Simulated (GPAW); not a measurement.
# Electron bands of MgSe

MgSe, cubic, space group Fm3̄m (No. 225), with a = 5.451 Å. These bands were calculated in GPAW with the PBE functional (a plane-wave cutoff of 450 eV). Dots are the computed points. Zero is the top of the valence band.

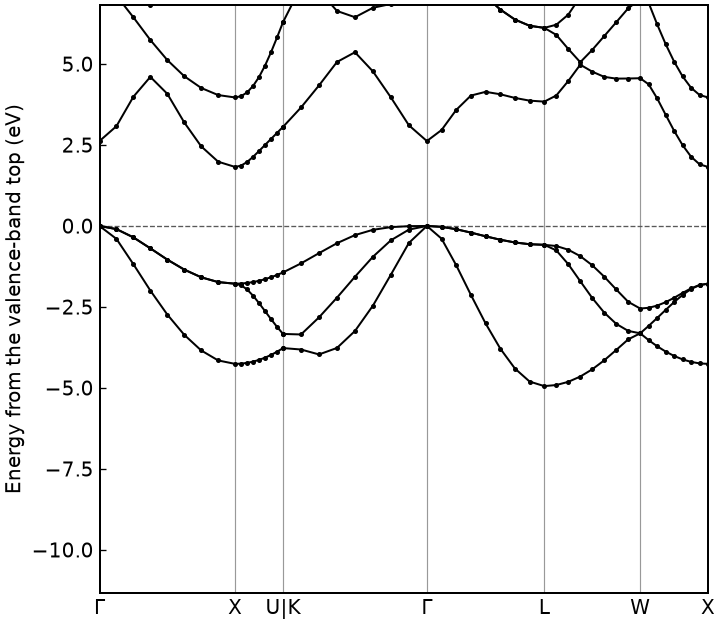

On the lines shown, the highest filled state is at Γ, the lowest empty one at X. The gap between them is 1.82 eV and indirect; the smallest vertical gap is 2.62 eV, at Γ. The uppermost set of filled bands, three in number, spans 4.9 eV on these lines. Gaps from PBE tend to fall short of measured ones, often by a third or more. The run leaves out spin–orbit coupling, which splits some of these bands by up to a few tenths of an eV.

Measured cost of this study's runs, whether or not they are used above (GPAW, PBE, MgSe, 2 atoms, cutoff 450 eV), all on 4 MPI ranks of Arm Neoverse V2, shared host:

| run | k-mesh | wall time |
| --- | --- | --- |
| SCF | 8×8×8 | 3.6 s |
| bands | – | 4.1 s |

Each time is that of one step. Some steps read the files of earlier runs, which need not all be listed here.
